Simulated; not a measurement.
# Single-point calculation of SrGaSnH

SrGaSnH (4 atoms in the cell), computed with DFT, PBEsol, all-electron LAPW, scalar-relativistic; levels at fixed fractional wave vectors of a strained or displaced cell, no spin polarisation.

The structure derives from an entry of the Crystallography Open Database. It belongs to a series of runs on one base structure; here: film at in-plane strain +0.02. Figures and captions count atoms from 1; the log counts them from 0 in places.

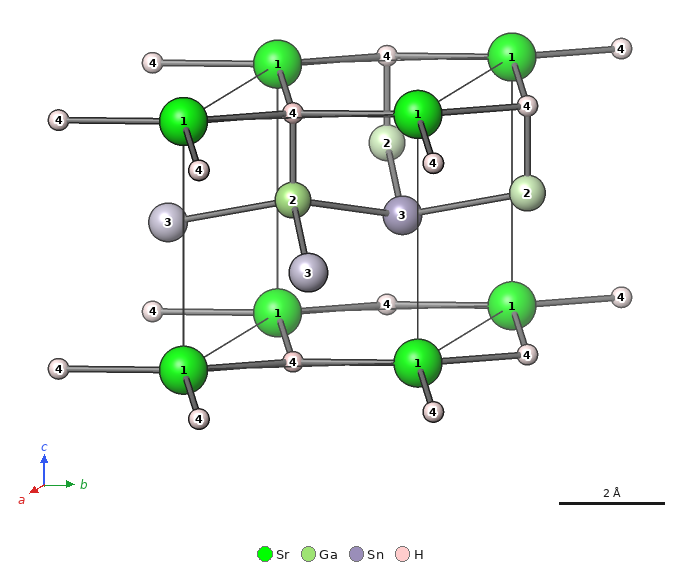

**Figure 1.** The structure (ball-and-stick view of the cell of the calculation, seen slightly off an axis; neighbours outside the cell are drawn fainter; atoms are numbered from 1 in the order of the input). Near neighbours in the crystal (not all of them lie inside the picture): Sr has 3 H at 2.62 Å; Ga has 1 H at 1.73 Å and 3 Sn at 2.70 Å; Sn has 3 Ga at 2.70 Å; H has 1 Ga at 1.73 Å and 3 Sr at 2.62 Å.

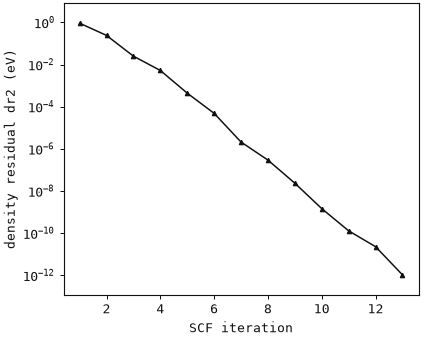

**Figure 2.** Convergence of the self-consistent field: density residual dr2 against the SCF iteration. The residual falls at every step.

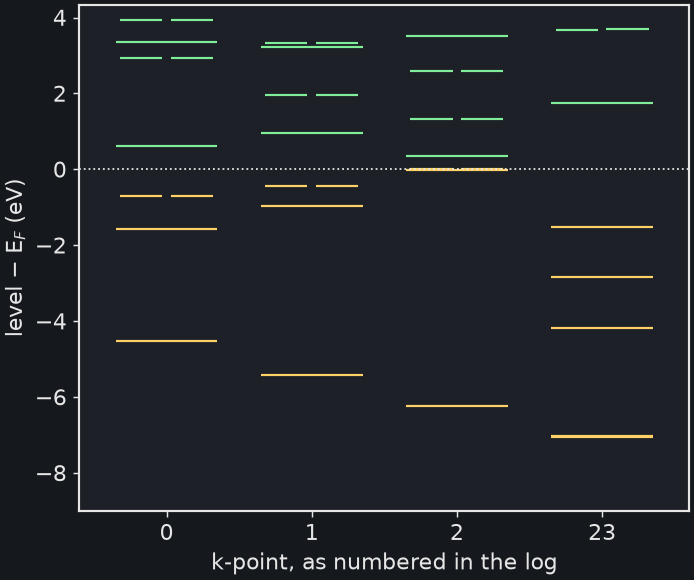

**Figure 3.** Kohn–Sham levels near the Fermi level (dotted) at the few k-points that the log prints; levels within 0.02 eV of each other stand side by side. Among these points the highest filled and lowest empty levels are 0.34 eV apart, which is the gap on the mesh.

The input and output of the run follow.

**The input**
```yaml
crystal:
  lattice:
    - [4.51111302626, 0.0, 0.0]
    - [-2.25555651313, 3.90673848008, 0.0]
    - [0.0, 0.0, 4.93139208444]
  atoms:
    - { symbol: Sr, position: [0.0, 0.0, -0.001404373092] }
    - { symbol: Ga, position: [0.666666666667, 0.333333333333, 0.595894796252] }
    - { symbol: Sn, position: [0.333333333333, 0.666666666667, 0.448624393396] }
    - { symbol: H, position: [0.666666666667, 0.333333333333, 0.946185183444] }
kpoints:
  mp_grid: { grid: [6, 6, 4] }
scf:
  occupations: { method: fixed }
  convergence: { dr2_threshold: 1.0e-10 }
hamiltonian:
  xc: pbesol
  pseudopotentials: { kind: all_electron, lapw: { basis_error: 0.0005 } }
output:
  forces: true
  stress: true
  eigenstates:
    kpoints:
      - [0.0, 0.0, 0.0]
      - [-0.432915984, 0.432915984, 0.168553868]
      - [0.0, -0.432915984, 0.168553868]
      - [-0.432915984, 0.0, -0.168553868]
      - [-0.666666667, 0.333333333, 0.0]
      - [0.0, 0.0, 0.5]
      - [-0.5, 0.0, 0.0]
      - [-0.5, 0.5, 0.0]
      - [0.0, -0.5, 0.0]
      - [-0.5, 0.0, -0.5]
      - [-0.5, 0.5, 0.5]
      - [0.0, -0.5, 0.5]
  eigenvalues: true
```

Launched with:
```bash
dft run input.yaml --threads 1 --pin off --max-ram 3072MiB --backend cpu --events-out ev --progress --plain --runs-dir out
```

**Log**
```
LAPW: plane waves up to 10.275 Å⁻¹, error target 5.0e-4 eV per atom; small_component_spin mean_spin; H in spheres of 0.576 Å, 1 of its electrons in bands, Dirac shells []; Ga in spheres of 1.151 Å, 21 of its electrons in bands, Dirac shells []; Sr in spheres of 1.195 Å, 28 of its electrons in bands, Dirac shells []; Sn in spheres of 1.195 Å, 32 of its electrons in bands, Dirac shells [] (how accurate: hamiltonian.pseudopotentials.lapw.basis_error, Limitations)
Engine: dft, x86_64-unknown-linux-gnu
Pseudopotentials: kind: all_electron
Pseudopotential: Sr, LAPW, valence charge 28, lapw/all_electron/scalar/gaussian/Sr, Koelling and Harmon's equation, gaussian nucleus
Pseudopotential: Ga, LAPW, valence charge 21, lapw/all_electron/scalar/gaussian/Ga, Koelling and Harmon's equation, gaussian nucleus
Pseudopotential: Sn, LAPW, valence charge 32, lapw/all_electron/scalar/gaussian/Sn, Koelling and Harmon's equation, gaussian nucleus
Pseudopotential: H, LAPW, valence charge 1, lapw/all_electron/scalar/gaussian/H, Koelling and Harmon's equation, gaussian nucleus
Functional definition: PBEsol
  exchange = pbesol_x
  correlation = pbesol_c
davidson cushion auto → on  (no smearing: the cushion is to keep the highest requested band from converging to the state above it; pin scf.eigensolver.cushion to override)
Crystal: 4 atoms, lattice volume = 86.910 Å³
Basis set: ecut = 402.23535398649585 eV, 1571 PW (Γ), exchange–correlation at level 2
Bands: 50, of which v1, the nominal top of the filled ones, is band 41 counted from 1 (40 counted from 0)
Symmetry: 6 space group operations
Space group: P3m1 (ITA 156), of the structure as read, at distance tolerance 4.4e-5 Å
k-points: 24 of 144 (time reversal used)
Non-local potential: Sr, projectors of the file, none
Non-local potential: Ga, projectors of the file, none
Non-local potential: Sn, projectors of the file, none
Non-local potential: H, projectors of the file, none
Initial density: superposition of atomic densities (chi_scale 0.1, normalization cell, long waves kept (reshape's long-wave potential 0.00 eV rms))
Initial wavefunctions: plane waves of lowest kinetic energy (no species holds an atomic orbital)
Functional: x = pbesol(κ = 0.804, μ = 0.12345679012345678), c = pbesol(β = 0.046)
iter 1 solved again at ethr=1.12e-3 eV; its pass at ethr=1.00e-1 eV (dr2=9.17e-1 eV) is discarded
SCF iter   1: F=—  HF=-307360.166269 eV  |F-HF|=—  |Δ(HF+E_count)|=         —  Δρ=3.00e-2  dr2=9.18e-1  ethr=1.12e-3  ⟨swp⟩=2.0  Hψ=7278  notcnv=0
preconditioner: auto → Resta (q_TF=auto, 2.702 Å⁻¹)  ε∞=2.8  [insulator: Δε(μ)=0.399 eV  Ē_g=18.053 eV  n_scr=22 (ndim 8)  ℏωp=23.9 eV  f_vac=0.000  ε∞_Penn≈2.8]
SCF iter   2: F=—  HF=-307359.857343 eV  |F-HF|=—  |Δ(HF+E_count)|=   3.09e-1  Δρ=1.46e-2  dr2=2.42e-1  ethr=1.12e-3  ⟨swp⟩=3.0  Hψ=3617  notcnv=0
SCF iter   3: F=—  HF=-307359.808708 eV  |F-HF|=—  |Δ(HF+E_count)|=   4.86e-2  Δρ=4.93e-3  dr2=2.50e-2  ethr=2.95e-4  ⟨swp⟩=3.0  Hψ=3689  notcnv=0
SCF iter   4: F=—  HF=-307359.782277 eV  |F-HF|=—  |Δ(HF+E_count)|=         —  Δρ=2.17e-3  dr2=5.25e-3  ethr=3.05e-5  ⟨swp⟩=3.0  Hψ=3705  notcnv=0
the basis was enlarged: its passes take 337.7 KiB over the memory plan, 1 of 1 planned eigensolver slots
iter 5 solved again at ethr=5.38e-7 eV; its pass at ethr=6.40e-6 eV (dr2=4.41e-4 eV) is discarded
SCF iter   5: F=—  HF=-307359.782675 eV  |F-HF|=—  |Δ(HF+E_count)|=   3.98e-4  Δρ=6.22e-4  dr2=4.41e-4  ethr=5.38e-7  ⟨swp⟩=2.0  Hψ=6273  notcnv=0
SCF iter   6: F=—  HF=-307359.782584 eV  |F-HF|=—  |Δ(HF+E_count)|=   9.08e-5  Δρ=2.26e-4  dr2=4.84e-5  ethr=5.38e-7  ⟨swp⟩=3.0  Hψ=3820  notcnv=0
SCF iter   7: F=—  HF=-307359.782608 eV  |F-HF|=—  |Δ(HF+E_count)|=   2.41e-5  Δρ=5.01e-5  dr2=2.11e-6  ethr=5.91e-8  ⟨swp⟩=3.0  Hψ=3829  notcnv=0
SCF iter   8: F=—  HF=-307359.782608 eV  |F-HF|=—  |Δ(HF+E_count)|=   3.02e-7  Δρ=1.67e-5  dr2=2.93e-7  ethr=2.58e-9  ⟨swp⟩=3.0  Hψ=3783  notcnv=0
SCF iter   9: F=—  HF=-307359.782608 eV  |F-HF|=—  |Δ(HF+E_count)|=   2.74e-8  Δρ=4.44e-6  dr2=2.35e-8  ethr=3.57e-10  ⟨swp⟩=3.0  Hψ=3833  notcnv=0
SCF iter  10: F=—  HF=-307359.782608 eV  |F-HF|=—  |Δ(HF+E_count)|=   1.22e-9  Δρ=1.12e-6  dr2=1.46e-9  ethr=2.87e-11  ⟨swp⟩=3.0  Hψ=3840  notcnv=0
SCF iter  11: F=—  HF=-307359.782608 eV  |F-HF|=—  |Δ(HF+E_count)|=   1.75e-9  Δρ=3.29e-7  dr2=1.29e-10  ethr=1.49e-11 (applied; sched 1.78e-12)  ⟨swp⟩=2.2  Hψ=3510  notcnv=0
SCF iter  12: F=—  HF=-307359.782608 eV  |F-HF|=—  |Δ(HF+E_count)|=   1.28e-9  Δρ=1.26e-7  dr2=2.28e-11  ethr=1.48e-11 (applied; sched 1.00e-12)  ⟨swp⟩=2.0  Hψ=3504  notcnv=0
SCF iter  13: F=-307359.782608 eV  HF=-307359.782608 eV  |F-HF|=5.82e-11  |Δ(HF+E_count)|=  5.82e-10  Δρ=3.04e-8  dr2=1.05e-12  ethr=1.48e-11 (applied; sched 1.00e-12)  ⟨swp⟩=2.0  Hψ=3504  notcnv=0
SCF 1 converged in 13 iterations: F = -307359.782608 eV  dr2 = 1.05e-12
NSCF: frozen V_eff on 12 k-points
SCF converged after 13 iterations
Free energy (F): -307359.782608 eV
Harris-Foulkes:  -307359.782608 eV  (|F-HF|=5.82e-11)
Internal energy: -307359.782608 eV  (E = F + TS)
E sigma→0 (E₀):  -307359.782608 eV
Fermi energy:    10.496869 eV
--- Per-component energies (eV) ---
  E_band       = -9393.327714
  E_kinetic    = 319624.163020
  E_xc         = -9262.135439
  E_electrostatic = -617721.810189  (all electrons and nuclei)
  E_smearing   = -0.000000  (= −TS)
  E_closure    = 0.000000  (closes the sum)
  E_atoms      = -307345.047052  (free atoms, spherical and without spin; not in F)
  Σ components = -307359.782608   (vs F -307359.782608, Δ=0.00e0)
  Basis errors (estimates in eV, not in F): energy 2.2e-4 per atom: plane waves 2.0e-4 (1.3e-4 summed), levels above the bands 0.0e0, relativity 1.7e-8, radial functions 1.9e-5, core shells 9.0e-8; eigenvalues (radial functions only) 8.1e-6; not estimated: angular momenta, meshes, grids; target (lapw.basis_error) 5.0e-4; muffin-tin radii H 0.576 Å, Ga 1.151 Å, Sr 1.195 Å, Sn 1.195 Å
--- Forces (eV/Å), atoms counted from 1 ---
  atom   1  Sr    -0.00000000     0.00000000     0.00033699
  atom   2  Ga     0.00000000    -0.00000000     0.00189184
  atom   3  Sn     0.00000000     0.00000000    -0.00007960
  atom   4  H     -0.00000000    -0.00000000    -0.00214915
  max |Σ_I F_I| component: 9.02e-8 eV/Å
--- Stress (GPa, compression-positive) ---
       -2.316049       0.000000      -0.000000
        0.000000      -2.316049       0.000000
       -0.000000       0.000000      -0.005068
  P = ⅓ Tr σ = -1.5457 GPa (-15.457 kbar)
--- Band table (eV; the first three rows and the last of 24) ---
  k-point 0: bands = ["-457.4989", "-457.4989", "-457.4901", "-457.4901", "-457.4866", "-317.2222", "-239.8295", "-239.8192", "-239.8192", "-132.9224", "-118.1790", "-112.0261", "-112.0222", "-112.0222", "-112.0151", "-112.0151", "-83.8243", "-83.8202", "-83.8202", "-74.0245", "-74.0245", "-73.9752", "-24.9786", "-10.3935", "-10.3935", "-10.3159", "-10.3159", "-10.3028", "-7.0954", "-6.9669", "-6.9669", "-4.4474", "-4.3900", "-4.3900", "-4.3597", "-4.3597", "0.7310", "5.9645", "8.9275", "9.7909", "9.7909", "11.1127", "13.4285", "13.4285", "13.8488", "14.4267", "14.4267", "14.9816", "14.9816", "15.7018"]
  k-point 1: bands = ["-457.4989", "-457.4989", "-457.4901", "-457.4901", "-457.4866", "-317.2222", "-239.8295", "-239.8192", "-239.8192", "-132.9224", "-118.1790", "-112.0261", "-112.0222", "-112.0222", "-112.0151", "-112.0151", "-83.8243", "-83.8202", "-83.8202", "-74.0245", "-74.0245", "-73.9752", "-24.9781", "-10.3932", "-10.3932", "-10.3168", "-10.3168", "-10.3015", "-7.1223", "-6.9648", "-6.9648", "-4.4439", "-4.3910", "-4.3910", "-4.3595", "-4.3595", "1.0158", "5.0650", "9.5243", "10.0688", "10.0688", "11.4667", "12.4571", "12.4571", "13.7220", "13.8263", "13.8263", "15.3882", "16.2672", "16.2672"]
  k-point 2: bands = ["-457.4989", "-457.4989", "-457.4901", "-457.4901", "-457.4866", "-317.2222", "-239.8295", "-239.8192", "-239.8192", "-132.9224", "-118.1790", "-112.0261", "-112.0222", "-112.0222", "-112.0151", "-112.0151", "-83.8243", "-83.8202", "-83.8202", "-74.0245", "-74.0245", "-73.9752", "-24.9777", "-10.3929", "-10.3929", "-10.3177", "-10.3177", "-10.3002", "-7.1488", "-6.9628", "-6.9628", "-4.4404", "-4.3919", "-4.3919", "-4.3594", "-4.3594", "1.3895", "4.2553", "10.4693", "10.4969", "10.4969", "10.8400", "11.8263", "11.8263", "13.0799", "13.0799", "14.0182", "16.3784", "17.9248", "18.6089"]
  k-point 23: bands = ["-457.4989", "-457.4989", "-457.4901", "-457.4901", "-457.4866", "-317.2222", "-239.8295", "-239.8192", "-239.8192", "-132.9224", "-118.1790", "-112.0261", "-112.0222", "-112.0222", "-112.0151", "-112.0151", "-83.8243", "-83.8202", "-83.8202", "-74.0245", "-74.0245", "-73.9752", "-24.9717", "-10.3912", "-10.3904", "-10.3218", "-10.3170", "-10.2934", "-7.1037", "-7.0570", "-7.0454", "-4.4234", "-4.4027", "-4.3804", "-4.3593", "-4.3563", "3.4431", "3.4694", "6.3265", "7.6585", "8.9899", "12.2511", "14.1804", "14.1993", "15.0299", "15.5349", "15.6402", "16.9091", "16.9380", "17.1500"]
```

**Summary**

```csv
quantity,value
outcome,converged
space group (tolerance 0.01 Å),P3m1 (156)
electrons in bands (core shells apart),82
free energy,−307359.7826 eV
Fermi energy,10.497 eV
gap on the k-point mesh,0.34 eV
pressure,−1.55 GPa
largest force (length of the vector),0.002 eV/Å
hardware,"1 thread of Intel Xeon (Granite Rapids), 64 GiB of memory available, shared host"
wall time,52 s
peak memory,0.57 GiB
```
